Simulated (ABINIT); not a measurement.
# BeTe (F-43m): how ε∞ follows the gap

The empty bands of BeTe (F-43m) are shifted up rigidly by Δ, and ε∞ is computed for each shift.

The structure is cubic, space group F-43m (No. 216). The conventional cell has a = 5.540 Å, b = 5.540 Å, c = 5.540 Å, α = 90.00°, β = 90.00°, γ = 90.00°. Te on site c has 4 Be at 2.40 Å as nearest neighbours. Be on site a has 4 Te at 2.40 Å as nearest neighbours.

Method: ABINIT 10.8.3, PBE, independent particles, k-mesh 10×10×10, Lorentzian half width 0.04 eV.

Launch of the response step: `optic optic.abi`. The series took 59 s in all, its band step included, on 4 threads of Intel(R) Xeon(R) Processor @ 2.70GHz, on a shared host.

| Δ (eV) | ε∞ |
| --- | --- |
| 0.00 | ? |
| 0.40 | 7.467 |
| 0.80 | 7.057 |
| 1.20 | 6.698 |
| 1.60 | 6.381 |
| 2.00 | 6.098 |

With one effective transition at E₀ and fixed dipole strength, ε∞ − 1 = A/(E₀ + Δ), so 1/(ε∞ − 1) is linear in Δ.

Working, on the rows shown:

| x = Δ (eV) | y = 1/(ε∞ − 1) |
| --- | --- |
| 0.4 | 0.154631 |
| 0.8 | 0.165098 |
| 1.2 | 0.1755 |
| 1.6 | 0.185839 |
| 2 | 0.196155 |

Means: x̄ = 1.2, ȳ = 0.17544. Σ(x − x̄)(y − ȳ) = 0.04152, Σ(x − x̄)² = 1.6. Slope = 0.04152 / 1.6 = 0.02595; intercept = ȳ − slope · x̄ = 0.14431. Turned back into ε∞, the line misses the rows shown by at most 0.0023.

Q: What does the fit predict for the withheld row, and how well does it do?

A: At x = 0 the line gives y = 0.14431, that is 7.930. The run gave 7.940, so the extrapolation is off by 0.01, 0.6 % of the range in the table.

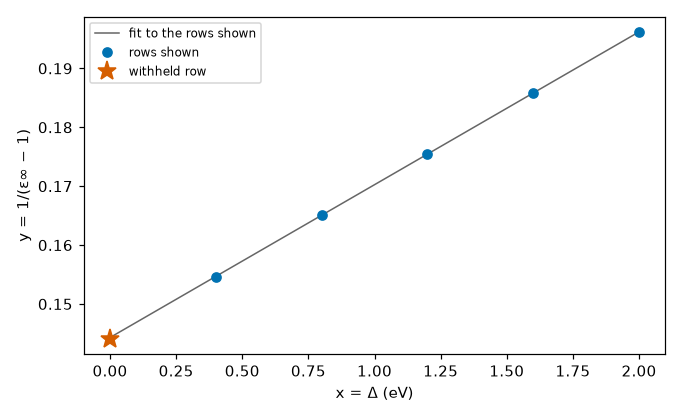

Refitted with all rows, the slope is 0.02602 and the intercept 0.1442. These give E₀ = intercept/slope = 5.5 eV, far above the least direct gap of 3.61 eV: most of the screening comes from transitions well over the edge. Over the first step ε∞ falls by 15 % per eV. The cell comes from an older database entry, whose edges can be off by a per cent or so. Excitons are left out and so are local fields; PBE gaps are as a rule too small. The values come from a sum over the points of one k-mesh and carry its error, which grows as the direct gap shrinks. Spin-orbit coupling is left out.
